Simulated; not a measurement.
# Neighbours in CaIr₂, shell by shell

CaIr₂ (space group Fd3̄m, No. 227), a = 7.501 Å. The picture shows the structure after relaxing cell and atoms with PBE with D3(BJ) dispersion.

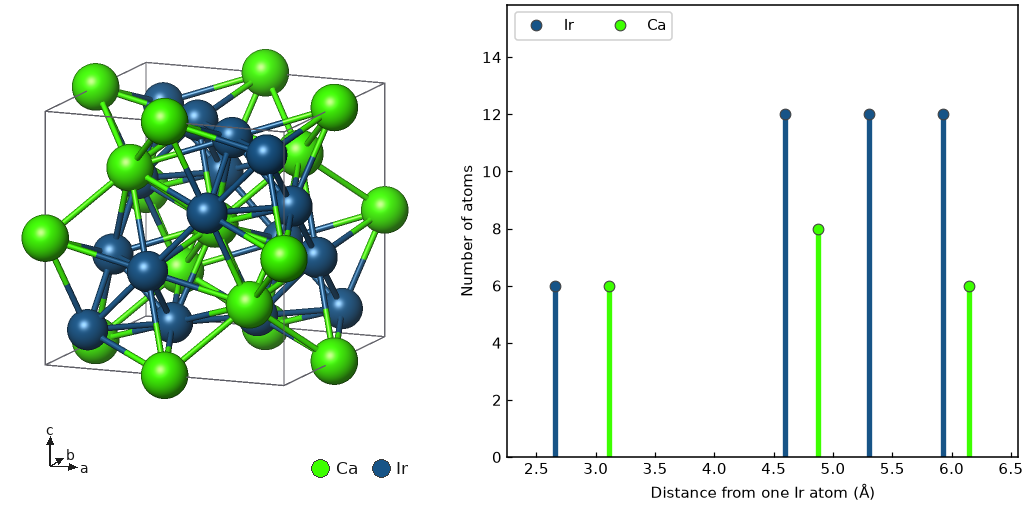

Counting outward from one Ir, the atoms come in shells: 6 Ir at 2.65 Å, 6 Ca at 3.11 Å, 12 Ir at 4.59 Å and 8 Ca at 4.87 Å. A pair distribution function has its peaks at these distances, each broadened by the atoms' motion. The nearest atoms are Ir themselves.

| distance (Å) | element | atoms |
| --- | --- | --- |
| 2.652 | Ir | 6 |
| 3.110 | Ca | 6 |
| 4.594 | Ir | 12 |
| 4.872 | Ca | 8 |
| 5.304 | Ir | 12 |
| 5.930 | Ir | 12 |
| 6.149 | Ca | 6 |

Whether CaIr₂ takes this structure at room conditions isn't tested here.

Measured cost: 13 s on 4 threads of Arm Neoverse V1, shared host (cell relaxation, PBE+D3(BJ), CaIr2, 6 atoms, k-mesh 8×8×8, cutoff 420 eV).
